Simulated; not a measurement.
# GeNH₂ (quartet): correlated methods under varied settings at distance Ge1–N2 = 3.064 Å

What do other methods and options give for GeNH₂ (quartet) at this geometry, and how long do they take?

Computed with an electronic-structure code, Gaussian basis. Level: the settings change from run to run.

26 further runs of the same task are left out: 20 that didn't finish, 6 set aside as unsound or not needed.

## (1) What is computed

The geometry derives from a PBE0/def2-TZVP stationary point (not a proven minimum). One bond is set to the value named and the two fragments are kept rigid. No spin-orbit coupling is included. The filled d shell of Ge may be among the frozen orbitals whatever the setting's name suggests; the logs give the count.

4 atoms, charge 0, spin multiplicity 4.

Atoms are counted from 1 here; the program's logs count them from 0.

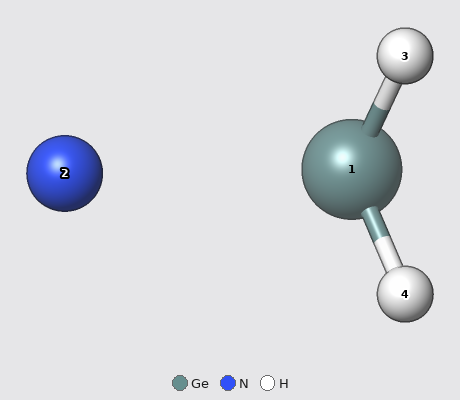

The structure; germanium teal, nitrogen blue, hydrogen white; atoms are numbered from 1 in the order of the file.

## (2) HF/6-31G*

Contents of in.yaml:

```yaml
crystal:
  periodic: [false, false, false]
  atoms:
    - {symbol: Ge, position_ang: [-0.044301, 0.000000, 0.472413]}
    - {symbol: N, position_ang: [0.124300, 0.000001, -2.586945]}
    - {symbol: H, position_ang: [0.732691, -1.258240, 0.951689]}
    - {symbol: H, position_ang: [0.732690, 1.258240, 0.951690]}
basis:
  gaussian: {orbitals: "6-31G*"}
magnetization: {spin_polarized: true, initial_magnetization: 3}
hamiltonian: {xc: hf}
output: {forces: true, orbitals: {seedname: orbitals}}
```

Launch:

```bash
> dft run in.yaml --threads 1 --pin off --events-out ev --progress --plain --max-ram 2393MiB
```

The program printed:

```text
Functional definition: HF
  name "HF"
  cite "Fock, Z. Phys. 61, 126 (1930) doi:10.1007/BF01340294"
  parent pbe
  exchange = exact_x
  correlation = 0
509 factors; integrals over basis functions are off by at most 5.6e-4 eV
mean field evaluation 1: about -57973.5650 eV, gradient 9.3e0 eV
mean field evaluation 2: about -57973.5801 eV, gradient 9.3e0 eV
mean field evaluation 4: about -57975.4266 eV, gradient 2.8e0 eV
mean field evaluation 8: about -57975.6533 eV, gradient 5.6e-1 eV
mean field evaluation 16: about -57975.7005 eV, gradient 1.3e-5 eV
mean field evaluation 32: about -57969.3892 eV, gradient 9.8e-1 eV
mean field -57975.70046915 eV, -2130.5676949000 hartree, gradient 1.3e-5 eV, S^2 4.182629; 2 other end points of the search recorded, 0 dependent functions left out
the calculation of the forces begins
reference -57975.70046915 eV, -2130.5676949000 hartree; 22, 19 occupied and 32, 35 virtual orbitals, 509 factors
Total energy: -57975.70046915 eV, -2130.5676949000 hartree
Atom 0 at    -0.044301     0.000000     0.472413 Å, force    -1.052808    -0.000000    -0.441903 eV/Å
Atom 1 at     0.124300     0.000001    -2.586945 Å, force     0.036590     0.000000    -0.052196 eV/Å
Atom 2 at     0.732691    -1.258240     0.951689 Å, force     0.508109     0.067108     0.247049 eV/Å
Atom 3 at     0.732690     1.258240     0.951690 Å, force     0.508109    -0.067108     0.247049 eV/Å
Dipole moment:     0.071857     0.000000     0.050635 e Å
```

It took 2.4 s on 1 thread of Arm Neoverse V1, shared host.

From the report: ⟨S²⟩ of the determinant 4.183 (pure quartet: 3.75).

## (3) MRCISD+Q(7,5)/STO-3G

in.yaml, as its differences from that of step 2:

```diff
@@ -8,5 +8,4 @@
 basis:
-  gaussian: {orbitals: "6-31G*"}
-magnetization: {spin_polarized: true, initial_magnetization: 3}
-hamiltonian: {xc: hf}
-output: {forces: true, orbitals: {seedname: orbitals}}
+  gaussian: {orbitals: STO-3G}
+magnetization: {spin_polarized: false, initial_magnetization: 3}
+correlation: {method: fic_mrcisd_q, electrons: valence, active_space: {window: {electrons: 7, orbitals: 5}}}
```

The command is unchanged.

The program printed, shortened:

```text
Functional definition: HF
  name "HF"
  cite "Fock, Z. Phys. 61, 126 (1930) doi:10.1007/BF01340294"
  parent pbe
[...]
263 factors; integrals over basis functions are off by at most 3.0e-5 eV
[...]
mean field -57321.73872155 eV, -2106.5350439468 hartree, gradient 1.8e-6 eV, S^2 3.750000; 1 other end points of the search recorded, 0 dependent functions left out
reference -57321.73872155 eV, -2106.5350439468 hartree; 22, 19 occupied and 3, 6 virtual orbitals, 263 factors
state -57321.73872474 eV, -2106.5350440642 hartree
contracted CI cycle   1: correlation 0.00000000 eV, 0.0000000000 hartree, residual 6.36e0 eV
contracted CI cycle   2: correlation -1.22370833 eV, -0.0449704517 hartree, residual 1.73e0 eV
contracted CI cycle   3: correlation -1.32422477 eV, -0.0486643626 hartree, residual 8.02e-1 eV
contracted CI cycle   4: correlation -1.35027676 eV, -0.0496217556 hartree, residual 4.62e-1 eV
contracted CI cycle   5: correlation -1.35829692 eV, -0.0499164911 hartree, residual 2.60e-1 eV
contracted CI cycle   6: correlation -1.36095672 eV, -0.0500142371 hartree, residual 1.29e-1 eV
contracted CI cycle   7: correlation -1.36166156 eV, -0.0500401394 hartree, residual 7.01e-2 eV
contracted CI cycle   8: correlation -1.36188713 eV, -0.0500484289 hartree, residual 4.76e-2 eV
contracted CI cycle   9: correlation -1.36202108 eV, -0.0500533514 hartree, residual 4.30e-2 eV
contracted CI cycle  10: correlation -1.36210011 eV, -0.0500562559 hartree, residual 1.78e-2 eV
contracted CI cycle  11: correlation -1.36210934 eV, -0.0500565951 hartree, residual 6.55e-3 eV
contracted CI cycle  12: correlation -1.36211096 eV, -0.0500566545 hartree, residual 3.14e-3 eV
contracted CI cycle  13: correlation -1.36211133 eV, -0.0500566680 hartree, residual 1.44e-3 eV
state -57321.73872474 eV, -2106.5350440642 hartree; corrected -57323.18668750 eV, -2106.5882557140 hartree
WARN: 2 active orbitals are nearly empty or full. The corrections depend on them more than the energy does, and are more stable in an active space without them
Total energy: -57323.18668750 eV, -2106.5882557140 hartree
```

It took 1.1 s on 1 thread of Arm Neoverse V1, shared host.

From the report: 6 determinants; active occupations 2.00, 2.00, 1.00, 1.00, 1.00. The report marks this result as in doubt.

## (4) CCSDT on UHF/STO-3G

Contents of in.yaml:

```yaml
crystal:
  periodic: [false, false, false]
  atoms:
    - {symbol: Ge, position_ang: [-0.044301, 0.000000, 0.472413]}
    - {symbol: N, position_ang: [0.124300, 0.000001, -2.586945]}
    - {symbol: H, position_ang: [0.732691, -1.258240, 0.951689]}
    - {symbol: H, position_ang: [0.732690, 1.258240, 0.951690]}
basis:
  gaussian: {orbitals: STO-3G, fitting: {mean_field: def2-universal-jkfit}}
magnetization: {spin_polarized: true, initial_magnetization: 3}
correlation: {method: ccsdt, electrons: outside_noble_gas}
output: {forces: true}
```

The command is unchanged.

The program printed, shortened:

```text
Functional definition: HF
  name "HF"
  cite "Fock, Z. Phys. 61, 126 (1930) doi:10.1007/BF01340294"
  parent pbe
[...]
379 factors; integrals over basis functions are off by at most 1.6e-2 eV
[...]
mean field -57321.97638228 eV, -2106.5437778175 hartree, gradient 1.3e-6 eV, S^2 4.184561; 3 other end points of the search recorded, 0 dependent functions left out
determinant -57321.97638228 eV, -2106.5437778175 hartree, with singles and doubles -57323.13042187 eV, -2106.5861879905 hartree
determinant -57320.47145782 eV, -2106.4884728637 hartree, with singles and doubles -57322.10753018 eV, -2106.5485974143 hartree
determinant -57320.37712508 eV, -2106.4850061997 hartree, with singles and doubles -57322.00053634 eV, -2106.5446654632 hartree
determinant -57319.49791082 eV, -2106.4526956716 hartree, with singles and doubles -57319.63735151 eV, -2106.4578200222 hartree
15 core orbitals not correlated, not the lowest: weight in the atoms' cores, before any rotation towards them, 0.565 or more for the frozen orbitals, at most 0.523 for the correlated occupied ones
reference -57321.97638228 eV, -2106.5437778175 hartree; 7, 4 occupied and 3, 6 virtual orbitals, 379 factors
second order -0.68999849 eV of doubles, -0.00000000 eV of singles
cycle   1  -0.93481654 eV  change   -2.4e-1 eV  update   4.8e-2
[...]
cycle  35  -1.18712614 eV  change   -9.2e-7 eV  update   9.6e-7
[...]
Total energy: -57323.16350841 eV, -2106.5874038984 hartree
Atom 0 at    -0.044301     0.000000     0.472413 Å, force    -0.429403    -0.000000    -0.337988 eV/Å
Atom 1 at     0.124300     0.000001    -2.586945 Å, force     0.020135    -0.000000     0.210492 eV/Å
Atom 2 at     0.732691    -1.258240     0.951689 Å, force     0.204633     1.365270     0.063749 eV/Å
Atom 3 at     0.732690     1.258240     0.951690 Å, force     0.204634    -1.365270     0.063748 eV/Å
Dipole moment:     0.118699     0.000000     0.069638 e Å
```

Run time: 2.3 s. Hardware: 1 thread of Arm Neoverse V1, shared host.

From the report: ⟨S²⟩ of the determinant 4.185 (pure quartet: 3.75); correlation -1.1871 eV; T1 0.053; largest double amplitude 0.12.

## (5) HF/STO-3G

in.yaml, as its differences from that of step 4:

```diff
@@ -10,3 +10,3 @@
 magnetization: {spin_polarized: true, initial_magnetization: 3}
-correlation: {method: ccsdt, electrons: outside_noble_gas}
-output: {forces: true}
+hamiltonian: {xc: hf}
+output: {orbitals: {seedname: orbitals}}
```

The command is unchanged.

The program printed:

```text
Functional definition: HF
  name "HF"
  cite "Fock, Z. Phys. 61, 126 (1930) doi:10.1007/BF01340294"
  parent pbe
  exchange = exact_x
  correlation = 0
379 factors; integrals over basis functions are off by at most 1.6e-2 eV
mean field evaluation 1: about -57320.1747 eV, gradient 7.7e0 eV
mean field evaluation 2: about -57321.5694 eV, gradient 3.2e0 eV
mean field evaluation 4: about -57321.8461 eV, gradient 6.1e-1 eV
mean field evaluation 8: about -57321.9680 eV, gradient 2.6e-1 eV
mean field -57321.97638187 eV, -2106.5437778027 hartree, gradient 1.5e-5 eV, S^2 4.184561; 0 other end points of the search recorded, 0 dependent functions left out
reference -57321.97638187 eV, -2106.5437778027 hartree; 22, 19 occupied and 3, 6 virtual orbitals, 379 factors
Total energy: -57321.97638187 eV, -2106.5437778027 hartree
```

Run time: 0.21 s. Hardware: 1 thread of Arm Neoverse V1, shared host.

From the report: ⟨S²⟩ of the determinant 4.185 (pure quartet: 3.75).

## (6) BCCD(T) on ROHF/6-31G*

Contents of in.yaml:

```yaml
crystal:
  periodic: [false, false, false]
  atoms:
    - {symbol: Ge, position_ang: [-0.044301, 0.000000, 0.472413]}
    - {symbol: N, position_ang: [0.124300, 0.000001, -2.586945]}
    - {symbol: H, position_ang: [0.732691, -1.258240, 0.951689]}
    - {symbol: H, position_ang: [0.732690, 1.258240, 0.951690]}
basis:
  gaussian: {orbitals: "6-31G*"}
magnetization: {spin_polarized: false, initial_magnetization: 3}
correlation: {method: bccd_t, electrons: valence}
accuracy: high
scf: {omitted_lower_state_checks: [cluster_reference]}
```

Launched as before.

The program printed, shortened:

```text
Functional definition: HF
  name "HF"
  cite "Fock, Z. Phys. 61, 126 (1930) doi:10.1007/BF01340294"
  parent pbe
[...]
947 factors; integrals over basis functions are off by at most 5.2e-9 eV
[...]
mean field -57975.41152764 eV, -2130.5570764954 hartree, gradient 4.6e-8 eV, S^2 3.750000; 1 other end points of the search recorded, 0 dependent functions left out
10 core orbitals not correlated: weight in the atoms' cores, before any rotation towards them, 1.000 or more for the frozen orbitals, at most 0.000 for the correlated occupied ones
reference -57975.41152764 eV, -2130.5570764954 hartree; 12, 9 occupied and 32, 35 virtual orbitals, 947 factors
second order -8.60395166 eV of doubles, -0.06008735 eV of singles
cycle   1  -8.86481519 eV  change   -2.0e-1 eV  update   8.0e-2
[...]
cycle  35  -9.32350338 eV  change   -1.8e-9 eV  update   2.6e-9
perturbative correction -0.17266669 eV, -0.0063453837 hartree
Total energy: -57984.90769771 eV, -2130.9060543086 hartree
Checks for a lower state left out: cluster_reference
```

It took 9 s on 1 thread of Arm Neoverse V1, shared host; peak memory 0.27 GiB.

From the report: correlation -9.4962 eV; largest double amplitude 0.08.

## (7) CCSD(T) on UHF/cc-pVDZ

Contents of in.yaml:

```yaml
crystal:
  periodic: [false, false, false]
  atoms:
    - {symbol: Ge, position_ang: [-0.044301, 0.000000, 0.472413]}
    - {symbol: N, position_ang: [0.124300, 0.000001, -2.586945]}
    - {symbol: H, position_ang: [0.732691, -1.258240, 0.951689]}
    - {symbol: H, position_ang: [0.732690, 1.258240, 0.951690]}
basis:
  gaussian: {orbitals: cc-pVDZ}
magnetization: {spin_polarized: true, initial_magnetization: 3}
correlation: {method: ccsd_t, electrons: valence}
scf: {lower_state_search: off}
output: {forces: true}
```

The command is unchanged.

The program printed, shortened:

```text
Functional definition: HF
  name "HF"
  cite "Fock, Z. Phys. 61, 126 (1930) doi:10.1007/BF01340294"
  parent pbe
[...]
550 factors; integrals over basis functions are off by at most 1.1e-3 eV
[...]
mean field -57982.91147567 eV, -2130.8326945017 hartree, gradient 2.6e-6 eV, S^2 4.185611; 0 other end points of the search recorded, 0 dependent functions left out
10 core orbitals not correlated: weight in the atoms' cores, before any rotation towards them, 1.000 or more for the frozen orbitals, at most 0.000 for the correlated occupied ones
reference -57982.91147567 eV, -2130.8326945017 hartree; 12, 9 occupied and 29, 32 virtual orbitals, 550 factors
second order -4.51384225 eV of doubles, -0.00000000 eV of singles
cycle   1  -5.28362266 eV  change   -7.7e-1 eV  update   6.8e-2
[...]
cycle  22  -5.69401049 eV  change    6.5e-7 eV  update   6.8e-7
perturbative correction -0.11037852 eV, -0.0040563356 hartree
[...]
Total energy: -57988.71586467 eV, -2131.0460018632 hartree
Atom 0 at    -0.044301     0.000000     0.472413 Å, force    -1.550113    -0.000000    -0.809541 eV/Å
Atom 1 at     0.124300     0.000001    -2.586945 Å, force     0.045291    -0.000000     0.076174 eV/Å
Atom 2 at     0.732691    -1.258240     0.951689 Å, force     0.752411    -0.005156     0.366684 eV/Å
Atom 3 at     0.732690     1.258240     0.951690 Å, force     0.752411     0.005156     0.366684 eV/Å
Dipole moment:     0.071705     0.000000     0.034929 e Å
Checks for a lower state left out: starts, cluster_reference, orbital_swaps, neighbouring_geometries, increment
```

Wall time 13 s (1 thread of Arm Neoverse V1, shared host).

From the report: ⟨S²⟩ of the determinant 4.186 (pure quartet: 3.75); correlation -5.8044 eV; T1 0.041; largest double amplitude 0.08.

## (8) All runs side by side

 † marks a result that the program doubts.

```tsv
level	correlated	functions	energy (eV)	time
HF/6-31G*		54	-57975.7005	2.4 s
MRCISD+Q(7,5)/STO-3G †	valence	25	-57323.1867	1.1 s
CCSDT on UHF/STO-3G	outside noble gas	25	-57323.1635	2.3 s
HF/STO-3G		25	-57321.9764	0.21 s
BCCD(T) on ROHF/6-31G*	valence	54	-57984.9077	9 s
CCSD(T) on UHF/cc-pVDZ	valence	51	-57988.7159	13 s
```

## (9) Outcome

```
quantity                         value
    runs                             6
quickest             HF/STO-3G, 0.21 s
 slowest  CCSD(T) on UHF/cc-pVDZ, 13 s
```

**Reading.** Total energies in different bases, with other cores or another treatment of relativity can't be set against each other. CCSD(T) on UHF/cc-pVDZ took 62 times as long as HF/STO-3G; the jobs differ in more than the method.
